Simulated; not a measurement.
# NaMo6: a trial structure relaxed, part 3 of 4

Aim: relax a trial structure of NaMo6 and see where it ends.

DFT PBE, scalar-relativistic, plane waves, PAW. Earlier steps stand in the parts before.

### Step 4. Full relaxation

The end of the coarse run is made exact in the group found at a tolerance of 0.06 Å and reduced to its primitive cell.

Input file input.yaml:

```yaml
crystal:
  lattice:
    - [5.9848416432, 0.0, 0.0]
    - [0.0, 5.9848416432, 0.0]
    - [0.0, 0.0, 5.9848416432]
  atoms:
    - { symbol: Na, position: [0.0, 0.0, 0.0] }
    - { symbol: Mo, position: [0.1833488423, 0.5, 0.5] }
    - { symbol: Mo, position: [0.5, 0.8166511577, 0.5] }
    - { symbol: Mo, position: [0.5, 0.1833488423, 0.5] }
    - { symbol: Mo, position: [0.8166511577, 0.5, 0.5] }
    - { symbol: Mo, position: [0.5, 0.5, 0.1833488423] }
    - { symbol: Mo, position: [0.5, 0.5, 0.8166511577] }
basis:
  ecutwfc: 420
kpoints:
  mp_grid: { grid: [6, 6, 6] }
hamiltonian:
  xc: pbe
scf:
  occupations: { method: gaussian, width: 0.1 }
output:
  forces: true
  stress: true
  eigenvalues: true
  write_density: true
  write_potential: true
  elf: true
  volumetric_format: npy
relax:
  adjacent_minimum: "off"
  f_tol: 0.01
  max_steps: 80
  cell: { stress_tol: 0.05 }
```

Command:

```
> dft run input.yaml --threads 1 --pin off --max-ram 2048MiB --backend cpu --events-out ev --progress --plain --runs-dir out
```

The program printed:

```text
Warning: RAYON_NUM_THREADS=1 ignored (pool sized by the plan → 1); use --threads N
Engine: dft, x86_64-unknown-linux-gnu
Pseudopotentials: kind: paw
Pseudopotential: Na, paw, valence charge 9, recommended cutoff 420 eV (normal), Na.paw
Pseudopotential: Mo, paw, valence charge 14, recommended cutoff 420 eV (normal), Mo.paw
Functional definition: PBE
  parameter kappa = 0.804
  parameter beta = 0.06672455060314922
  exchange = pbe_x(kappa = kappa, mu = beta*pi^2/3)
  correlation = pbe_c(beta = beta)
Crystal: 7 atoms, lattice volume = 214.367 Å³
Basis set: ecut = 420 eV, 4169 PW (Γ), exchange–correlation on 90×90×90 points (8 copies of the dense FFT grid, shifted against one another)
Bands: 56, of which v1, the nominal top of the filled ones, is band 47 counted from 1 (46 counted from 0)
Symmetry: 48 space group operations
Space group: Pm-3m (ITA 221), of the structure as read, at distance tolerance 6.0e-5 Å
k-points: 20 of 216
Non-local potential: Na, projectors of the file, l = 0: 3, l = 1: 2, l = 2: 1
Non-local potential: Mo, projectors of the file, l = 0: 3, l = 1: 2, l = 2: 2, l = 3: 1
PAW form: soft (Blöchl's): semilocal exchange-correlation on the pseudo side does not see the compensation charge
PAW one-centre angular grid: Na, 110 points (default); XC on 64 Gauss nodes
PAW one-centre angular grid: Mo, 590 points (default); XC on 64 Gauss nodes
Initial density: superposition of atomic densities (neutral atoms: chi_scale 0, normalization atom), corrected by the library's trained network
Initial wavefunctions: pseudopotential atomic-orbital guess
Functional: x = pbe(κ = 0.804, μ = 0.2195149727645171), c = pbe(β = 0.06672455060314922)
SCF iter   1: F=—  HF=-31207.897416 eV  |F-HF|=—  |Δ(HF+E_count)|=         —  Δρ=8.97e-3  dr2=3.44e-1  ethr=1.77e-3  ⟨swp⟩=5.4  Hψ=3823  notcnv=0
preconditioner: auto → LDOS  [metal: Δε(μ)=0.013 eV  Ē_g=3.048 eV  σ=0.100 eV  W_gap=0.08  n_scr=56 (ndim 8)  ℏωp=15.4 eV  f_vac=0.195  D(μ)=16.88/eV (n_scr^D=178)  β→1.0]
SCF iter   2: F=—  HF=-31207.921298 eV  |F-HF|=—  |Δ(HF+E_count)|=   2.39e-2  Δρ=9.10e-3  dr2=3.72e-1  ethr=3.69e-4  ⟨swp⟩=3.0  Hψ=2344  notcnv=0  defer=35
SCF iter   3: F=—  HF=-31207.851350 eV  |F-HF|=—  |Δ(HF+E_count)|=   6.99e-2  Δρ=1.73e-3  dr2=1.24e-2  ethr=3.69e-4  ⟨swp⟩=2.0  Hψ=1815  notcnv=0  defer=35
SCF iter   4: F=—  HF=-31207.856364 eV  |F-HF|=—  |Δ(HF+E_count)|=   5.01e-3  Δρ=6.26e-4  dr2=1.44e-3  ethr=1.33e-5  ⟨swp⟩=2.0  Hψ=1671  notcnv=0  defer=35
SCF iter   5: F=—  HF=-31207.856653 eV  |F-HF|=—  |Δ(HF+E_count)|=   2.88e-4  Δρ=2.26e-4  dr2=1.90e-4  ethr=1.55e-6  ⟨swp⟩=2.4  Hψ=1747  notcnv=0  defer=35
SCF iter   6: F=—  HF=-31207.856679 eV  |F-HF|=—  |Δ(HF+E_count)|=   2.66e-5  Δρ=6.26e-5  dr2=1.07e-5  ethr=2.04e-7  ⟨swp⟩=2.0  Hψ=1521  notcnv=0  defer=35
SCF iter   7: F=—  HF=-31207.856515 eV  |F-HF|=—  |Δ(HF+E_count)|=   1.64e-4  Δρ=1.69e-5  dr2=3.40e-7  ethr=1.15e-8  ⟨swp⟩=2.0  Hψ=1908  notcnv=0  defer=35
SCF iter   8: F=-31207.856515 eV  HF=-31207.856515 eV  |F-HF|=6.46e-8  |Δ(HF+E_count)|=   2.49e-7  Δρ=7.74e-6  dr2=9.79e-8  ethr=1.08e-10  ⟨swp⟩=14.4  Hψ=7981  notcnv=0
SCF 1 converged in 8 iterations: F = -31207.856515 eV  dr2 = 9.79e-8
relax step   1: F+E_penalty+E_count = -31207.85651518 eV  Δ(F+E_penalty+E_count) = +0.000e0 eV  max|allowed force component| = 1.267e-1 eV/Å  Δτ_max = 0.0000 Å  P = -0.270 GPa  Ω = 214.367 Å³  (8 SCF iters, dr2 threshold 1.00e-7 eV, accepted)
Crystal: 7 atoms, lattice volume = 212.944 Å³
Basis set: ecut = 420 eV, 4139 PW (Γ), exchange–correlation on 90×90×90 points (8 copies of the dense FFT grid, shifted against one another)
Initial density: handed on by an earlier stage of this run
Initial wavefunctions: those handed on with the density
iter 1 solved again at ethr=3.77e-6 eV; its pass at ethr=3.10e-3 eV (dr2=3.51e-3 eV) is discarded
SCF iter   1: F=—  HF=-31207.860675 eV  |F-HF|=—  |Δ(HF+E_count)|=         —  Δρ=1.08e-3  dr2=4.41e-3  ethr=3.77e-6  ⟨swp⟩=2.4  Hψ=4689  notcnv=0
preconditioner: auto → LDOS  [metal: Δε(μ)=0.005 eV  Ē_g=3.052 eV  σ=0.100 eV  W_gap=0.03  n_scr=56 (ndim 8)  ℏωp=15.5 eV  f_vac=0.179  D(μ)=16.96/eV (n_scr^D=202)  β→1.0]
SCF iter   2: F=—  HF=-31207.860298 eV  |F-HF|=—  |Δ(HF+E_count)|=   3.77e-4  Δρ=8.26e-4  dr2=3.35e-3  ethr=3.77e-6  ⟨swp⟩=2.1  Hψ=1795  notcnv=0
SCF iter   3: F=—  HF=-31207.859769 eV  |F-HF|=—  |Δ(HF+E_count)|=   5.29e-4  Δρ=2.02e-4  dr2=1.99e-4  ethr=3.60e-6  ⟨swp⟩=2.0  Hψ=1689  notcnv=0
SCF iter   4: F=—  HF=-31207.859566 eV  |F-HF|=—  |Δ(HF+E_count)|=   2.03e-4  Δρ=6.24e-5  dr2=7.76e-6  ethr=2.14e-7  ⟨swp⟩=2.0  Hψ=1624  notcnv=0
SCF iter   5: F=-31207.859569 eV  HF=-31207.859569 eV  |F-HF|=2.62e-8  |Δ(HF+E_count)|=   2.70e-6  Δρ=1.33e-5  dr2=3.60e-7  ethr=7.53e-10  ⟨swp⟩=7.8  Hψ=7857  notcnv=0
SCF 2 converged in 5 iterations: F = -31207.859569 eV  dr2 = 3.60e-7
relax step   2: F+E_penalty+E_count = -31207.85956918 eV  Δ(F+E_penalty+E_count) = -3.054e-3 eV  max|allowed force component| = 1.099e-1 eV/Å  Δτ_max = 0.0038 Å  P = +0.238 GPa  Ω = 212.944 Å³  energy of the carried Pulay correction = +1.703e-4 eV  (5 SCF iters, dr2 threshold 7.00e-7 eV, accepted)
Crystal: 7 atoms, lattice volume = 212.935 Å³
iter 1 solved again at ethr=2.77e-6 eV; its pass at ethr=3.10e-3 eV (dr2=2.58e-3 eV) is discarded
SCF iter   1: F=—  HF=-31207.862924 eV  |F-HF|=—  |Δ(HF+E_count)|=         —  Δρ=9.96e-4  dr2=3.07e-3  ethr=2.77e-6  ⟨swp⟩=2.0  Hψ=3902  notcnv=0
preconditioner: auto → LDOS  [metal: Δε(μ)=0.012 eV  Ē_g=3.051 eV  σ=0.100 eV  W_gap=0.07  n_scr=56 (ndim 8)  ℏωp=15.5 eV  f_vac=0.181  D(μ)=17.05/eV (n_scr^D=202)  β→1.0]
SCF iter   2: F=—  HF=-31207.862505 eV  |F-HF|=—  |Δ(HF+E_count)|=   4.20e-4  Δρ=7.02e-4  dr2=1.89e-3  ethr=2.77e-6  ⟨swp⟩=2.1  Hψ=1745  notcnv=0
SCF iter   3: F=—  HF=-31207.862268 eV  |F-HF|=—  |Δ(HF+E_count)|=   2.36e-4  Δρ=1.83e-4  dr2=1.55e-4  ethr=2.03e-6  ⟨swp⟩=2.0  Hψ=1693  notcnv=0
SCF iter   4: F=—  HF=-31207.862071 eV  |F-HF|=—  |Δ(HF+E_count)|=   1.97e-4  Δρ=6.30e-5  dr2=6.46e-6  ethr=1.67e-7  ⟨swp⟩=2.1  Hψ=1688  notcnv=0
SCF iter   5: F=-31207.862074 eV  HF=-31207.862073 eV  |F-HF|=2.40e-7  |Δ(HF+E_count)|=   2.60e-6  Δρ=1.51e-5  dr2=2.18e-7  ethr=7.53e-10  ⟨swp⟩=8.0  Hψ=7847  notcnv=0
SCF 3 converged in 5 iterations: F = -31207.862074 eV  dr2 = 2.18e-7
relax step   3: F+E_penalty+E_count = -31207.86207365 eV  Δ(F+E_penalty+E_count) = -2.504e-3 eV  max|allowed force component| = 1.107e-1 eV/Å  Δτ_max = 0.0038 Å  P = +0.281 GPa  Ω = 212.935 Å³  energy of the carried Pulay correction = +1.714e-4 eV  (5 SCF iters, dr2 threshold 7.00e-7 eV, accepted)
[... 12 lines left out ...]
relax step   4: F+E_penalty+E_count = -31207.97804384 eV  Δ(F+E_penalty+E_count) = -1.160e-1 eV  max|allowed force component| = 6.101e-1 eV/Å  Δτ_max = 0.0472 Å  P = +0.814 GPa  Ω = 214.892 Å³  energy of the carried Pulay correction = -6.253e-5 eV  (8 SCF iters, dr2 threshold 7.00e-7 eV, accepted)
[... 11 lines left out ...]
relax step   5: F+E_penalty+E_count = -31208.03470641 eV  Δ(F+E_penalty+E_count) = -5.666e-2 eV  max|allowed force component| = 6.192e-1 eV/Å  Δτ_max = 0.0594 Å  P = +3.149 GPa  Ω = 216.652 Å³  energy of the carried Pulay correction = -2.711e-4 eV  (7 SCF iters, dr2 threshold 7.00e-7 eV, accepted)
[... 12 lines left out ...]
relax step   6: F+E_penalty+E_count = -31208.11603935 eV  Δ(F+E_penalty+E_count) = -8.133e-2 eV  max|allowed force component| = 1.315e-1 eV/Å  Δτ_max = 0.0134 Å  P = +0.288 GPa  Ω = 222.708 Å³  energy of the carried Pulay correction = -9.762e-4 eV  (7 SCF iters, dr2 threshold 7.00e-7 eV, accepted)
[... 9 lines left out ...]
relax step   7: F+E_penalty+E_count = -31208.12287067 eV  Δ(F+E_penalty+E_count) = -6.831e-3 eV  max|allowed force component| = 2.183e-2 eV/Å  Δτ_max = 0.0100 Å  P = +0.020 GPa  Ω = 225.322 Å³  energy of the carried Pulay correction = -1.274e-3 eV  (5 SCF iters, dr2 threshold 7.00e-7 eV, accepted)
[... 9 lines left out ...]
relax step   8: F+E_penalty+E_count = -31208.12296331 eV  Δ(F+E_penalty+E_count) = -9.265e-5 eV  max|allowed force component| = 2.816e-4 eV/Å  Δτ_max = 0.0016 Å  P = +0.003 GPa  Ω = 225.678 Å³  energy of the carried Pulay correction = -1.315e-3 eV  (5 SCF iters, dr2 threshold 2.98e-8 eV, accepted)
Initial wavefunctions: pseudopotential atomic-orbital guess (no wavefunctions were taken with the density)
iter 1 solved again at ethr=1.29e-7 eV; its pass at ethr=3.10e-3 eV (dr2=1.20e-4 eV) is discarded
SCF iter   1: F=—  HF=-31208.119751 eV  |F-HF|=—  |Δ(HF+E_count)|=         —  Δρ=2.55e-4  dr2=2.44e-5  ethr=1.29e-7  ⟨swp⟩=3.6  Hψ=7030  notcnv=0
preconditioner: auto → LDOS  [metal: Δε(μ)=0.021 eV  Ē_g=2.960 eV  σ=0.100 eV  W_gap=0.12  n_scr=56 (ndim 8)  ℏωp=15.0 eV  f_vac=0.202  D(μ)=9.71/eV (n_scr^D=80)  β→1.0]
SCF iter   2: F=—  HF=-31208.124477 eV  |F-HF|=—  |Δ(HF+E_count)|=   4.73e-3  Δρ=3.91e-5  dr2=1.41e-5  ethr=2.62e-8  ⟨swp⟩=2.9  Hψ=2082  notcnv=0
SCF iter   3: F=—  HF=-31208.124452 eV  |F-HF|=—  |Δ(HF+E_count)|=   2.58e-5  Δρ=2.02e-5  dr2=2.01e-6  ethr=1.51e-8  ⟨swp⟩=2.0  Hψ=1553  notcnv=0
SCF iter   4: F=—  HF=-31208.124321 eV  |F-HF|=—  |Δ(HF+E_count)|=   1.31e-4  Δρ=1.33e-5  dr2=1.62e-6  ethr=2.16e-9  ⟨swp⟩=2.0  Hψ=1540  notcnv=0
SCF iter   5: F=—  HF=-31208.124324 eV  |F-HF|=—  |Δ(HF+E_count)|=   3.76e-6  Δρ=6.05e-6  dr2=1.43e-7  ethr=1.74e-9  ⟨swp⟩=2.0  Hψ=1493  notcnv=0
SCF iter   6: F=—  HF=-31208.124325 eV  |F-HF|=—  |Δ(HF+E_count)|=   6.55e-7  Δρ=1.29e-6  dr2=3.58e-9  ethr=1.54e-10  ⟨swp⟩=2.0  Hψ=1934  notcnv=0
SCF iter   7: F=—  HF=-31208.124325 eV  |F-HF|=—  |Δ(HF+E_count)|=   1.05e-8  Δρ=3.49e-7  dr2=6.83e-10  ethr=3.85e-12  ⟨swp⟩=2.0  Hψ=1953  notcnv=0
SCF iter   8: F=-31208.124325 eV  HF=-31208.124325 eV  |F-HF|=2.91e-11  |Δ(HF+E_count)|=  4.29e-10  Δρ=8.07e-8  dr2=1.62e-11  ethr=1.00e-12  ⟨swp⟩=5.8  Hψ=5699  notcnv=0
SCF 9 converged in 8 iterations: F = -31208.124325 eV  dr2 = 1.62e-11
relax step   9: F+E_penalty+E_count = -31208.12432501 eV  Δ(F+E_penalty+E_count) = -1.362e-3 eV  max|allowed force component| = 2.722e-5 eV/Å  Δτ_max = 0.0000 Å  P = +0.002 GPa  Ω = 225.678 Å³  stress off target by 1.67e-3 GPa  SCF on the basis re-selected at this cell (its energy is not comparable with the rows above)  (8 SCF iters)
basis re-selected at this cell: Δ(F+E_penalty+E_count) = -1.362e-3 eV, ΔP = -0.002 GPa vs the last step (what re-selecting the basis moved, of the pressure what is left beyond the Pulay correction that the steps carried, after the strain that the cell walked since its last selection, with what the two solves' SCF thresholds leave and, on support functions, any second-order correction that the steps lacked; it is no measure of the basis error at this ecutwfc). This SCF's stress stands 1.67e-3 GPa from its target on what of the cell is left free (relax.cell.stress_tol is 5.00e-2 GPa) and its largest allowed force component is 2.72e-5 eV/Å (relax.f_tol is 1.00e-2 eV/Å): within both
SCF converged after 8 iterations
Free energy (F): -31208.124325 eV
Harris-Foulkes:  -31208.124325 eV  (|F-HF|=2.91e-11)
Internal energy: -31208.075787 eV  (E = F + TS)
E sigma→0 (E₀):  -31208.100056 eV
Entropy (-TS):   -0.048538 eV (-6.934 meV/atom)
Fermi energy:    6.910570 eV
--- Per-component energies (eV) ---
  E_band       = -1627.054239
  E_kinetic    = 2768.638846
  E_local      = -13716.123718  (includes V_loc(G=0)·N_el)
  E_nonlocal   = 993.601392
  E_hartree    = 5324.068421
  E_xc         = -1127.448596
  E_vxc        = -1407.145333  (∫ρ·V_xc dr)
  E_paw        = -19477.971670  (= ΣΔE_a)
  E_vpaw       = -914.162835  (= ΣTr[D̂ρ^β])
  E_aug_tail   = 0.000223  (compensation charges beyond the density's cutoff)
  E_ewald      = -5972.840685
  E_smearing   = -0.048538  (= −TS)
  E_closure    = 0.000000  (closes the sum)
  Σ components = -31208.124325   (vs F -31208.124325, Δ=0.00e0)
--- Forces (eV/Å), atoms counted from 1 ---
  atom   1  Na     0.00000000     0.00000000     0.00000000
  atom   2  Mo    -0.00002722     0.00000000    -0.00000000
  atom   3  Mo    -0.00000000     0.00002722    -0.00000000
  atom   4  Mo     0.00000000    -0.00002722     0.00000000
  atom   5  Mo     0.00002722    -0.00000000     0.00000000
  atom   6  Mo     0.00000000     0.00000000    -0.00002722
  atom   7  Mo    -0.00000000    -0.00000000     0.00002722
  max |Σ_I F_I| component: 1.27e-17 eV/Å
--- Stress (GPa, compression-positive) ---
        0.001675      -0.000000       0.000000
       -0.000000       0.001675       0.000000
        0.000000       0.000000       0.001675
  P = ⅓ Tr σ = 0.0017 GPa (0.017 kbar)
--- Band table (eV; the first three rows and the last of 20) ---
  k-point 0: bands = ["-53.5662", "-53.2337", "-53.2337", "-53.1699", "-53.1699", "-53.1699", "-45.5890", "-28.9214", "-27.8255", "-27.8255", "-27.8255", "-27.7592", "-27.7592", "-27.7592", "-27.6211", "-27.6211", "-27.3598", "-27.3598", "-27.3598", "-26.8647", "-26.8647", "-26.8647", "-26.6469", "-26.6469", "-26.6469", "-17.4954", "-17.4954", "-17.4954", "1.5113", "3.5644", "4.3882", "4.3882", "4.3882", "5.0150", "5.0532", "5.0532", "5.1636", "5.1636", "5.1636", "5.9890", "5.9890", "5.9890", "6.7675", "6.7675", "7.1261", "7.1261", "7.1261", "7.7610", "7.7610", "7.7610", "7.8350", "7.8350", "7.8350", "9.4516", "9.4516", "9.6267"]
  k-point 1: bands = ["-53.5580", "-53.2700", "-53.2337", "-53.1699", "-53.1699", "-53.1418", "-45.5890", "-28.8852", "-27.9959", "-27.8264", "-27.8264", "-27.7662", "-27.7662", "-27.7592", "-27.6211", "-27.4730", "-27.3598", "-27.3417", "-27.3417", "-26.8813", "-26.8813", "-26.8647", "-26.6614", "-26.6406", "-26.6406", "-17.4954", "-17.4954", "-17.4954", "1.6295", "3.6648", "4.2618", "4.3911", "4.3911", "4.9305", "5.0501", "5.0501", "5.0748", "5.1402", "5.2318", "5.9677", "6.1515", "6.1515", "6.5872", "6.7685", "6.7895", "7.1008", "7.1008", "7.5120", "7.5120", "7.5573", "7.9423", "8.2108", "8.2108", "9.3558", "9.4510", "9.5846"]
  k-point 2: bands = ["-53.5386", "-53.3204", "-53.2337", "-53.1699", "-53.1699", "-53.1108", "-45.5890", "-28.7903", "-28.2208", "-27.8288", "-27.8288", "-27.7783", "-27.7783", "-27.7592", "-27.6211", "-27.3598", "-27.3100", "-27.3043", "-27.3043", "-26.9153", "-26.9153", "-26.8647", "-26.6954", "-26.6295", "-26.6295", "-17.4954", "-17.4954", "-17.4954", "1.9160", "3.8742", "4.0044", "4.3969", "4.3969", "4.8289", "4.8873", "4.8873", "5.1394", "5.3020", "5.3648", "5.9084", "5.9179", "6.4503", "6.4503", "6.4998", "6.7706", "6.9638", "6.9638", "7.1482", "7.4101", "7.4101", "8.2180", "8.7174", "8.7174", "9.1029", "9.4499", "9.7361"]
  k-point 19: bands = ["-53.3993", "-53.3438", "-53.3438", "-53.3438", "-53.0562", "-53.0562", "-45.5890", "-28.3103", "-28.3103", "-28.3103", "-27.8906", "-27.8906", "-27.8906", "-27.8880", "-27.2182", "-27.2182", "-27.2182", "-27.1355", "-27.1355", "-27.1355", "-27.0130", "-27.0130", "-27.0130", "-26.4732", "-26.4732", "-17.4954", "-17.4954", "-17.4954", "3.8269", "3.8269", "3.8269", "4.0289", "4.3072", "4.4436", "4.4436", "4.4436", "5.6606", "6.0013", "6.0013", "6.0656", "6.0656", "6.0656", "6.4106", "6.4106", "6.4106", "6.8691", "6.8691", "6.8691", "7.6258", "7.6258", "7.6258", "8.5662", "8.5662", "8.5995", "8.5995", "8.5995"]
--- Relaxed structure (8 steps of the walk, 8 accepted, 1 SCFs on fresh bases) ---
  F+E_penalty+E_count = -31208.12432501 eV   max|allowed force component| = 2.722e-5 eV/Å   (the final SCF, on the basis selected at the relaxed cell)
  cell:  # Å, volume = 225.6778 Å³
    - [6.0883031363923665, -8.35572731080504e-34, 5.135813185032629e-34]
    - [-1.9911306977128453e-33, 6.0883031363923665, 3.209883240645393e-35]
    - [5.135813185032629e-34, 3.209883240645393e-35, 6.0883031363923665]
  atoms:
    - { symbol: Na, position: [-1.1387076702251274e-19, -1.5527831866706276e-19, -1.9150992635604427e-19] }
    - { symbol: Mo, position: [0.2021416667077575, 0.49999999999999994, 0.49999999999999994] }
    - { symbol: Mo, position: [0.49999999999999994, 0.7978583332922425, 0.49999999999999994] }
    - { symbol: Mo, position: [0.49999999999999994, 0.20214166670775746, 0.49999999999999994] }
    - { symbol: Mo, position: [0.7978583332922425, 0.49999999999999994, 0.49999999999999994] }
    - { symbol: Mo, position: [0.49999999999999994, 0.49999999999999994, 0.2021416667077575] }
    - { symbol: Mo, position: [0.49999999999999994, 0.49999999999999994, 0.7978583332922425] }
```

Wall time 2.6 min (1 thread of Intel Xeon Platinum 8259CL at 2.50GHz (Skylake/Cascade Lake), shared host); peak memory 0.62 GiB.

Relaxation path:

```csv
step,energy from step 1 (eV/cell),largest force component (eV/Å),pressure (GPa),volume (Å³)
1,0.0000,0.1267,-0.27,214.37
2,-0.0031,0.1099,0.24,212.94
3,-0.0056,0.1107,0.28,212.94
4,-0.1215,0.6101,0.81,214.89
5,-0.1782,0.6192,3.15,216.65
6,-0.2595,0.1315,0.29,222.71
7,-0.2664,0.0218,0.02,225.32
8,-0.2664,0.0003,0.00,225.68
9,-0.2678,0.0000,0.00,225.68
```

Step 1 is the start. Step 9 repeats the geometry before it on a plane-wave basis chosen anew for that cell, so its energy need not be comparable with the rows above.

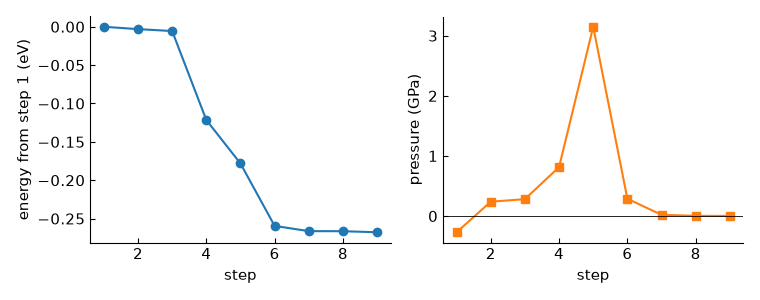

Energy and pressure along the relaxation.

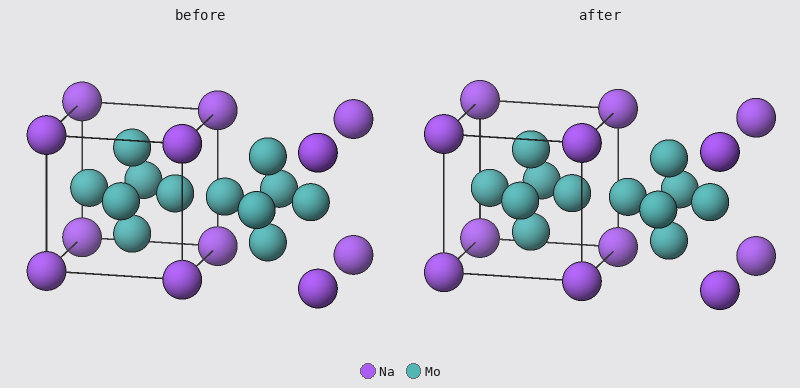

Before and after, at one scale.

|  | before | after | change |
| --- | --- | --- | --- |
| a (Å) | 5.985 | 6.088 | +1.7 % |
| b (Å) | 5.985 | 6.088 | +1.7 % |
| c (Å) | 5.985 | 6.088 | +1.7 % |
| volume (Å³/atom) | 30.62 | 32.24 | +5.3 % |
| shortest distance (Å) | 2.195 | 2.461 | +12.2 % |
| space group (0.01 Å) | Pm-3m | Pm-3m | same |

Forces and stress were held to the start's 48 operations: a distortion of lower symmetry was not tested.

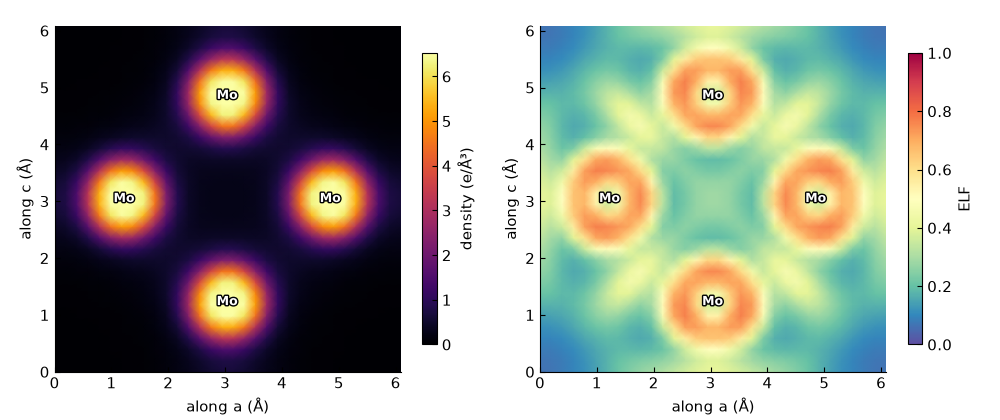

Density (left) and ELF (right) in a lattice plane of the grid's cell (edges 6.09 and 6.09 Å, at 0.500 of the third edge), which holds Mo. Only atoms in the plane are labelled. Both are smooth fields of the valence electrons: close to the nuclei they are not physical.

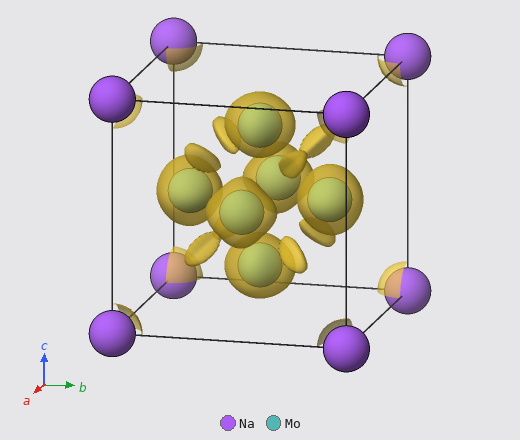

Surface of ELF = 0.49, drawn in one cell.

Outside the cores ELF peaks at 0.55 between the atoms, 1.7 Å from Mo.

[end of part 3 of 4]
